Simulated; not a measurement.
**Sn₂HO₂: single-point calculation**

- system: Sn₂HO₂ (slab, 5 atoms in the cell)
- method: DFT, PBE, dispersion d3bj, plane waves, PAW, PAW set soft_1, spin-polarised

The structure derives from a Materials Project entry. Figures and captions count atoms from 1; the log counts them from 0 in places.

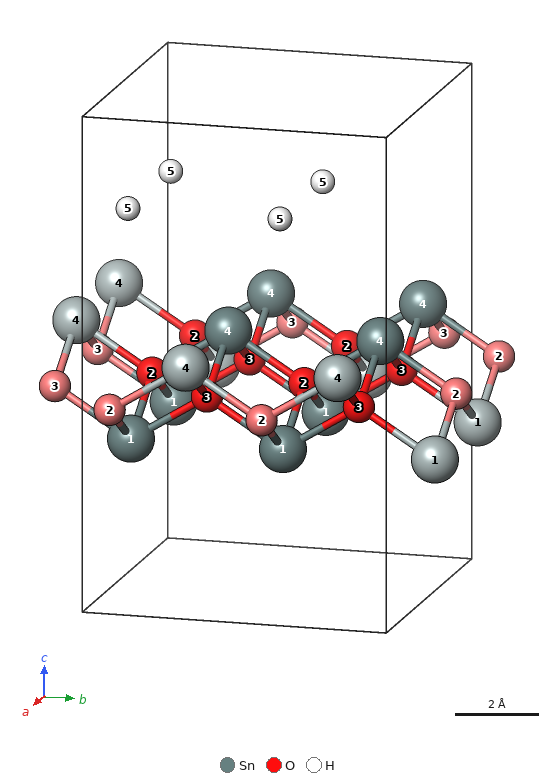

Figure 1. The structure (ball-and-stick view of the 2 × 2 repeat of the cell, with the vacuum cut short, seen slightly off an axis; neighbours outside the cell are drawn fainter; atoms are numbered from 1 in the order of the input). An atom can appear more than once, as a periodic image.

## The input
```yaml
crystal:
  lattice:
    - [3.8201629938, 0.0, 0.0]
    - [0.0, 3.8201629938, 0.0]
    - [0.0, 0.0, 19.3630415395]
  atoms:
    - { symbol: Sn, position: [0.75, 0.25, 0.2065791158], spin: 0.2 }
    - { symbol: O, position: [0.25, 0.25, 0.2675984948], spin: 0.2 }
    - { symbol: O, position: [0.75, 0.75, 0.2675984948], spin: 0.2 }
    - { symbol: Sn, position: [0.25, 0.75, 0.3286178737], spin: 0.2 }
    - { symbol: H, position: [0.375, 1.125, 0.4835522106], spin: 0.2 }
kpoints:
  mp_grid: { grid: [7, 7, 1] }
hamiltonian:
  xc: pbe
  pseudopotentials: { kind: paw, paw: { folder: soft_1 } }
  dispersion: d3bj
scf:
  occupations: { method: gaussian, width: 0.05 }
  eigensolver: { kind: davidson }
  algorithm: density_mixing
output:
  forces: true
  eigenvalues: true
magnetization:
  spin_polarized: true
efield:
  axis: 3
  dipole_correction: true
  ramp_width: 0.04
```

Hardware: 1 thread of Arm Neoverse V1, 24 GiB of memory available, shared host.

Run as:
```bash
dft run input.yaml --threads 1 --pin off --max-ram 3072MiB --backend cpu --events-out ev --progress --plain --runs-dir out
```

## What the program printed
```
Engine: dft, aarch64-unknown-linux-gnu
Pseudopotentials: kind: paw
Pseudopotential: Sn, paw, valence charge 14, recommended cutoff 420 eV (normal), [file]
Pseudopotential: O, paw, valence charge 6, recommended cutoff 420 eV (normal), [file]
Pseudopotential: H, paw, valence charge 1, recommended cutoff 420 eV (normal), [file]
Functional definition: PBE
  parameter kappa = 0.804
  parameter beta = 0.06672455060314922
  exchange = pbe_x(kappa = kappa, mu = beta*pi^2/3)
  correlation = pbe_c(beta = beta)
Crystal: 5 atoms, lattice volume = 282.577 Å³
Basis set: ecut = 420 eV, 5545 PW (Γ), exchange–correlation on 54×54×270 points (8 copies of the dense FFT grid, shifted against one another)
Bands: 26, of which v1, the nominal top of the filled ones, is band 21 counted from 1 (20 counted from 0)
Symmetry: 1 space group operations
k-points: 25 of 49 (time reversal used)
Non-local potential: Sn, projectors of the file, l = 0: 2, l = 1: 2, l = 2: 2, l = 3: 1
Non-local potential: O, projectors of the file, l = 0: 2, l = 1: 2, l = 2: 1
Non-local potential: H, projectors of the file, l = 0: 2, l = 1: 1
PAW form: soft (Blöchl's): semilocal exchange-correlation on the pseudo side does not see the compensation charge
PAW one-centre angular grid: Sn, 590 points (default); XC on 64 Gauss nodes
PAW one-centre angular grid: O, 110 points (default); XC on 64 Gauss nodes
PAW one-centre angular grid: H, 110 points (default); XC on 64 Gauss nodes
Starting moments: Σ|m| = 1 μB on 5 of 5 sites
Initial wavefunctions: pseudopotential atomic-orbital guess
Functional: x = pbe(κ = 0.804, μ = 0.2195149727645171), c = pbe(β = 0.06672455060314922)
iter 1 solved again at ethr=3.97e-2 eV; its pass at ethr=1.00e-1 eV (dr2=1.63e1 eV) is discarded
SCF iter   1: F=—  HF=-13200.983724 eV  |F-HF|=—  |Δ(HF+E_count)|=         —  Δρ=4.02e-2 (↑3.34e-2 ↓4.02e-2)  dr2=1.63e1  dr2_m=3.58e-1  M=0.990 μB ∫|m|=1.022 μB  β_m=0.30  ethr=3.97e-2  p=-0.000 e·Å  D=-2.29e-7 V/Å  ΔV_dip=0.00 eV  dr2_dipole=1.10e-2  V_vac-E_F(+/−)=6.55/6.55 eV  ⟨swp⟩=2.0  Hψ=6022  notcnv=0
efield: sawtooth ramp at fractional position 0.8251 (placed from the atoms, in the widest stretch of the axis that holds none; the zero of the levels goes with the place), width 0.0400; the density the first Hamiltonian is built on has a dipole p = -0.000 e·Å; the dipole correction subtracts the counter field D = -2.29e-7 V/Å, which shifts the + side's vacuum level by +0.00 eV against the − side's; the planar-averaged density in the ramp window peaks in size at 8.7e-7 e/Å³
preconditioner: auto → Resta (q_TF=auto, 1.978 Å⁻¹)  ε∞=1.6  [insulator: Δε(μ)=0.085 eV  Ē_g=17.880 eV  σ=0.050 eV  W_gap=0.71  n_scr=40 (ndim 8)  ℏωp=14.1 eV  f_vac=0.604  D(μ)=0.51/eV (n_scr^D=2)  ε∞_Penn≈1.6  vacuum switching on, ρ_ref=2.3e-2 e/Å³]
spin=Collinear: Resta preconditioning applied to the charge; magnetization (m = ρ↑ − ρ↓) channel mixes plain (no charge-response kernel on spin).
iter 2 solved again at ethr=3.34e-3 eV; its pass at ethr=3.97e-2 eV (dr2=1.37e0 eV) is discarded
SCF iter   2: F=—  HF=-13197.512786 eV  |F-HF|=—  |Δ(HF+E_count)|=    3.47e0  Δρ=1.30e-2 (↑1.30e-2 ↓9.63e-3)  dr2=1.37e0  dr2_m=1.02e-1  M=1.000 μB ∫|m|=1.022 μB  β_m=0.30  ethr=3.34e-3  p=-0.043 e·Å  D=-2.78e-2 V/Å  ΔV_dip=0.54 eV  dr2_dipole=2.25e-1  V_vac-E_F(+/−)=5.79/5.25 eV  ⟨swp⟩=4.8  Hψ=6203  notcnv=0  defer=27  κ⁻¹=1.0e0(r=1)
SCF iter   3: F=—  HF=-13197.478624 eV  |F-HF|=—  |Δ(HF+E_count)|=   3.42e-2  Δρ=1.02e-2 (↑8.69e-3 ↓1.02e-2)  dr2=5.64e-1  dr2_m=1.30e-1  M=1.000 μB ∫|m|=1.037 μB  β_m=0.30  ethr=3.34e-3  p=-0.216 e·Å  D=-1.39e-1 V/Å  ΔV_dip=2.68 eV  dr2_dipole=9.41e-2  V_vac-E_F(+/−)=6.56/3.87 eV  ⟨swp⟩=5.1  Hψ=3068  notcnv=0  defer=70  κ⁻¹=1.1e-1(r=2)
SCF iter   4: F=—  HF=-13197.504057 eV  |F-HF|=—  |Δ(HF+E_count)|=   2.54e-2  Δρ=7.15e-3 (↑7.15e-3 ↓7.14e-3)  dr2=2.11e-1  dr2_m=6.88e-2  M=1.000 μB ∫|m|=1.032 μB  β_m=0.30  ethr=1.38e-3  p=-0.143 e·Å  D=-9.14e-2 V/Å  ΔV_dip=1.77 eV  dr2_dipole=1.71e-2  V_vac-E_F(+/−)=6.22/4.45 eV  ⟨swp⟩=4.6  Hψ=2955  notcnv=0  defer=57  κ⁻¹=3.3e-3(r=3)
SCF iter   5: F=—  HF=-13197.542220 eV  |F-HF|=—  |Δ(HF+E_count)|=   3.82e-2  Δρ=4.64e-3 (↑4.64e-3 ↓3.76e-3)  dr2=3.91e-2  dr2_m=3.45e-2  M=1.000 μB ∫|m|=1.029 μB  β_m=0.30  ethr=5.14e-4  p=-0.063 e·Å  D=-4.02e-2 V/Å  ΔV_dip=0.78 eV  dr2_dipole=4.83e-3  V_vac-E_F(+/−)=5.60/4.82 eV  ⟨swp⟩=5.8  Hψ=3393  notcnv=0  defer=73  κ⁻¹=4.3e-4(r=4)
SCF iter   6: F=—  HF=-13197.576202 eV  |F-HF|=—  |Δ(HF+E_count)|=   3.40e-2  Δρ=2.95e-3 (↑2.95e-3 ↓2.92e-3)  dr2=5.54e-3  dr2_m=2.16e-2  M=1.000 μB ∫|m|=1.028 μB  β_m=1.20  ethr=9.53e-5  p=-0.087 e·Å  D=-5.54e-2 V/Å  ΔV_dip=1.07 eV  dr2_dipole=1.71e-3  V_vac-E_F(+/−)=5.55/4.48 eV  ⟨swp⟩=5.6  Hψ=3450  notcnv=0  defer=98
Mixer restart at iter 6: flushing history
spin-set hold released at iteration 6 (site moments contracting): the magnetisation degrees of freedom join the quasi-Newton model from the next iteration; the mixer history was flushed
SCF iter   7: F=—  HF=-13197.642403 eV  |F-HF|=—  |Δ(HF+E_count)|=   6.62e-2  Δρ=7.20e-4 (↑5.63e-4 ↓7.20e-4)  dr2=1.74e-2  dr2_m=3.58e-4  M=1.000 μB ∫|m|=1.028 μB  β_m=0.33  ethr=1.35e-5  p=-0.071 e·Å  D=-4.55e-2 V/Å  ΔV_dip=0.88 eV  dr2_dipole=5.52e-3  V_vac-E_F(+/−)=4.95/4.07 eV  ⟨swp⟩=6.7  Hψ=3941  notcnv=0  defer=47
density mixer auto → msr1: gapped (density of states about μ 0.02 of a free-electron gas's, 40 screened modes)
SCF iter   8: F=—  HF=-13197.642148 eV  |F-HF|=—  |Δ(HF+E_count)|=   2.56e-4  Δρ=7.03e-4 (↑7.03e-4 ↓4.55e-4)  dr2=3.78e-3  dr2_m=4.03e-4  M=1.000 μB ∫|m|=1.026 μB  β_m=0.41  ethr=1.35e-5  p=-0.042 e·Å  D=-2.70e-2 V/Å  ΔV_dip=0.52 eV  dr2_dipole=9.27e-5  V_vac-E_F(+/−)=4.82/4.29 eV  ⟨swp⟩=5.9  Hψ=3490  notcnv=0  defer=82
SCF iter   9: F=—  HF=-13197.645875 eV  |F-HF|=—  |Δ(HF+E_count)|=   3.73e-3  Δρ=3.86e-4 (↑3.86e-4 ↓3.10e-4)  dr2=1.02e-3  dr2_m=1.64e-4  M=1.000 μB ∫|m|=1.024 μB  β_m=0.55  ethr=9.21e-6  p=-0.035 e·Å  D=-2.26e-2 V/Å  ΔV_dip=0.44 eV  dr2_dipole=1.35e-4  V_vac-E_F(+/−)=4.70/4.27 eV  ⟨swp⟩=4.1  Hψ=2866  notcnv=0  defer=57
SCF iter  10: F=—  HF=-13197.648337 eV  |F-HF|=—  |Δ(HF+E_count)|=   2.46e-3  Δρ=1.50e-4 (↑1.50e-4 ↓7.56e-5)  dr2=1.21e-4  dr2_m=1.35e-5  M=1.000 μB ∫|m|=1.021 μB  β_m=0.60  ethr=2.48e-6  p=-0.024 e·Å  D=-1.52e-2 V/Å  ΔV_dip=0.29 eV  dr2_dipole=2.31e-5  V_vac-E_F(+/−)=4.52/4.22 eV  ⟨swp⟩=5.5  Hψ=3559  notcnv=0  defer=41
SCF iter  11: F=—  HF=-13197.648635 eV  |F-HF|=—  |Δ(HF+E_count)|=   2.98e-4  Δρ=8.91e-5 (↑4.06e-5 ↓8.91e-5)  dr2=5.09e-5  dr2_m=3.80e-6  M=1.000 μB ∫|m|=1.020 μB  β_m=0.56  ethr=2.96e-7  p=-0.020 e·Å  D=-1.27e-2 V/Å  ΔV_dip=0.25 eV  dr2_dipole=7.47e-6  V_vac-E_F(+/−)=4.49/4.25 eV  ⟨swp⟩=4.5  Hψ=3073  notcnv=0  defer=27
SCF iter  12: F=—  HF=-13197.648681 eV  |F-HF|=—  |Δ(HF+E_count)|=   4.61e-5  Δρ=2.84e-5 (↑2.84e-5 ↓2.31e-5)  dr2=8.32e-6  dr2_m=1.15e-6  M=1.000 μB ∫|m|=1.019 μB  β_m=0.66  ethr=1.24e-7  p=-0.021 e·Å  D=-1.32e-2 V/Å  ΔV_dip=0.26 eV  dr2_dipole=2.53e-6  V_vac-E_F(+/−)=4.50/4.24 eV  ⟨swp⟩=4.0  Hψ=2799  notcnv=0  defer=18
SCF iter  13: F=—  HF=-13197.648702 eV  |F-HF|=—  |Δ(HF+E_count)|=   2.08e-5  Δρ=8.40e-6 (↑8.40e-6 ↓8.09e-6)  dr2=7.95e-7  dr2_m=1.30e-7  M=1.000 μB ∫|m|=1.019 μB  β_m=0.80  ethr=2.03e-8  p=-0.022 e·Å  D=-1.40e-2 V/Å  ΔV_dip=0.27 eV  dr2_dipole=1.62e-7  V_vac-E_F(+/−)=4.52/4.25 eV  ⟨swp⟩=4.4  Hψ=2761  notcnv=0  defer=7
SCF iter  14: F=—  HF=-13197.648704 eV  |F-HF|=—  |Δ(HF+E_count)|=   2.31e-6  Δρ=5.65e-6 (↑5.65e-6 ↓5.54e-6)  dr2=3.19e-7  dr2_m=2.13e-8  M=1.000 μB ∫|m|=1.019 μB  β_m=0.74  ethr=1.94e-9  p=-0.022 e·Å  D=-1.42e-2 V/Å  ΔV_dip=0.28 eV  dr2_dipole=4.09e-8  V_vac-E_F(+/−)=4.53/4.25 eV  ⟨swp⟩=4.5  Hψ=3102  notcnv=0  defer=3
SCF iter  15: F=—  HF=-13197.648704 eV  |F-HF|=—  |Δ(HF+E_count)|=   2.13e-7  Δρ=4.39e-6 (↑4.39e-6 ↓4.30e-6)  dr2=1.80e-7  dr2_m=4.47e-9  M=1.000 μB ∫|m|=1.019 μB  β_m=0.59  ethr=7.78e-10  p=-0.022 e·Å  D=-1.43e-2 V/Å  ΔV_dip=0.28 eV  dr2_dipole=1.04e-9  V_vac-E_F(+/−)=4.53/4.25 eV  ⟨swp⟩=4.1  Hψ=3071  notcnv=0  defer=2
SCF iter  16: F=-13197.648704 eV  HF=-13197.648704 eV  |F-HF|=1.04e-8  |Δ(HF+E_count)|=   2.36e-8  Δρ=7.93e-7 (↑7.27e-7 ↓7.93e-7)  dr2=3.72e-9  dr2_m=1.04e-9  M=1.000 μB ∫|m|=1.019 μB  ethr=4.39e-10  p=-0.022 e·Å  D=-1.43e-2 V/Å  ΔV_dip=0.28 eV  dr2_dipole=5.06e-10  V_vac-E_F(+/−)=4.53/4.25 eV  ⟨swp⟩=3.7  Hψ=2660  notcnv=0
the search or the solves at the SCF's close seem to have found levels that the self-consistency loop had missed (the run counts 2). By its estimate they hold under 1e-12 electrons; where the run keeps them, the occupations were computed again with them
SCF 1 converged in 16 iterations: F = -13197.648704 eV  dr2 = 3.72e-9
  Residual-converged pass: ⟨swp⟩=3.4  Hψ=3057  notcnv=0  max |occ|·‖R‖ = 6.6e-6 eV (tolerance 6.7e-6 eV)  dr2=3.19e-9  dr2_m=1.03e-9  dr2_onsite=6.29e-10  max |Δocc| = 1.2e-182
  greatest PAW one-centre occupation: 0.993 electrons in one spin orbital (limit 2), on the Sn atom at site 3 (counted from 0), in its partial waves of l = 2
```

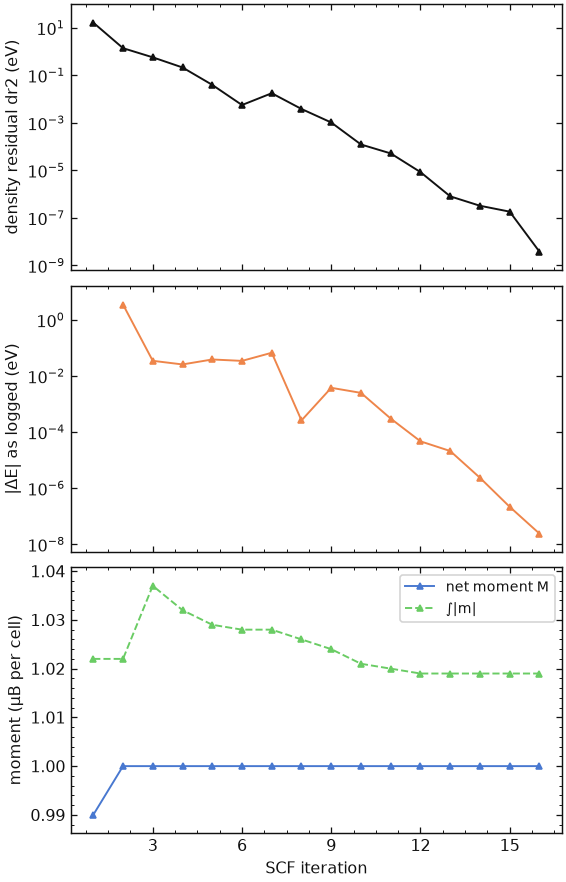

Figure 2. Convergence of the self-consistent field: density residual dr2, size of the energy change and magnetic moment against the SCF iteration. The residual comes down, with one marked jump up, by a factor of about 3, at step 7. The net moment stays at 1.0 μB per cell.

```
SCF converged after 16 iterations
Magnetization: 1.0000 μB (21.0000 up, 20.0000 down)
Absolute magnetization: 1.0181 μB (∫|ρ↑−ρ↓|, with the PAW one-centre terms)
Spin contamination: 0.0017 ħ² per cell (⟨S²⟩ above its minimum at these occupations)
Per-site moments (μB) at R_I (Å): [(0.00031518566490806155, 0.926464591518749), (0.012002697231158072, 0.9264645910985703), (0.012978124026001962, 0.9264645910985703), (0.013375100384936152, 0.9264645910985703), (0.8829585315024824, 1.3854263765155468)]
Free energy (F): -13197.648704 eV
Harris-Foulkes:  -13197.648704 eV  (|F-HF|=1.04e-8)
Internal energy: -13197.648704 eV  (E = F + TS)
E sigma→0 (E₀):  -13197.648704 eV
Fermi energy:    -0.739429 eV
Dipole field:    D = -0.014353 V/Å  (p = -0.022414 e·Å, saw-weighted, corrected)
Work function:   Φ+ = 4.5280 eV   Φ− = 4.2500 eV
Levels:          The Fermi level and band energies are counted from a zero that moves with the ramp; work functions are not
--- Per-component energies (eV) ---
  E_band       = -604.653644
  E_kinetic    = 682.519131
  E_local      = -23657.333007  (includes V_loc(G=0)·N_el)
  E_nonlocal   = 395.551583
  E_hartree    = 11529.661238
  E_xc         = -401.818628
  E_vxc        = -351.664129  (∫ρ·V_xc dr)
  E_paw        = -9063.590467  (= ΣΔE_a)
  E_vpaw       = -732.234599  (= ΣTr[D̂ρ^β])
  E_aug_tail   = 0.001362  (compensation charges beyond the density's cutoff)
  E_efield     = 0.000161  (sawtooth field / dipole correction)
  E_vefield    = -0.822441  (∫n·V_field dr)
  E_ewald      = 7317.949723
  E_disp       = -0.589800  (pairwise vdW)
  E_smearing   = -0.000000  (= −TS)
  E_closure    = -0.000000  (closes the sum)
  Σ components = -13197.648704   (vs F -13197.648704, Δ=0.00e0)
--- Forces (eV/Å), atoms counted from 1 ---
  atom   1  Sn    -0.00033300    -0.00066411     0.01698353
  atom   2  O      0.00074769    -0.00783123    -0.01002909
  atom   3  O     -0.00546709     0.00224629    -0.00527495
  atom   4  Sn     0.00534688     0.00592278     0.06454229
  atom   5  H     -0.00028990     0.00032217    -0.06618371
  max |Σ_I F_I| component: 3.81e-5 eV/Å
--- Band table (eV; the first three rows and the last of 50) ---
  k-point 0 ↑: bands = ["-22.4608", "-22.1005", "-22.0574", "-22.0570", "-22.0477", "-22.0149", "-22.0110", "-21.9817", "-21.9756", "-21.9751", "-20.5330", "-18.0358", "-8.7812", "-6.5289", "-6.5286", "-5.6849", "-4.1562", "-3.9552", "-3.5454", "-3.5449", "-1.7704", "1.2958", "1.6759", "3.3215", "3.5737", "3.7501"]
  k-point 1 ↑: bands = ["-22.4514", "-22.1006", "-22.0601", "-22.0566", "-22.0518", "-22.0411", "-22.0122", "-22.0045", "-21.9761", "-21.9670", "-20.3708", "-18.1311", "-8.7304", "-6.5249", "-6.4022", "-5.9032", "-4.2995", "-4.0889", "-3.7221", "-3.4118", "-1.7600", "1.7099", "2.1013", "2.9531", "3.5213", "3.8174"]
  k-point 2 ↑: bands = ["-22.4253", "-22.1931", "-22.0660", "-22.0607", "-22.0559", "-22.0529", "-22.0048", "-21.9877", "-21.9789", "-21.9630", "-19.9599", "-18.4177", "-8.5583", "-6.6333", "-6.3640", "-6.0383", "-4.5959", "-4.1961", "-4.1221", "-3.1444", "-1.8178", "1.9244", "2.2856", "2.9508", "3.3096", "4.1049"]
  k-point 24 ↓: bands = ["-22.3768", "-22.3101", "-22.0669", "-22.0627", "-22.0438", "-22.0419", "-21.9855", "-21.9752", "-21.9665", "-21.9523", "-19.3364", "-18.8351", "-8.4257", "-7.8539", "-6.2008", "-5.5207", "-4.7475", "-4.1250", "-2.7408", "-2.1944", "1.1965", "1.4364", "1.8225", "3.9105", "4.3748", "4.6585"]
```

## Key numbers

```csv
quantity,value
outcome,converged
electrons treated,41
free energy,−13197.6487 eV
Fermi energy,−0.739 eV
gap on the k-point mesh,2.02 eV
net moment of the cell,1.00 μB
integrated absolute moment,1.02 μB
largest force (length of the vector),0.066 eV/Å
wall time,74 s
peak memory,0.52 GiB
```

## Remarks

Settings chosen away from the usual ones: scf.eigensolver.kind set to davidson; scf.algorithm set to density_mixing; basis.ecutwfc removed.
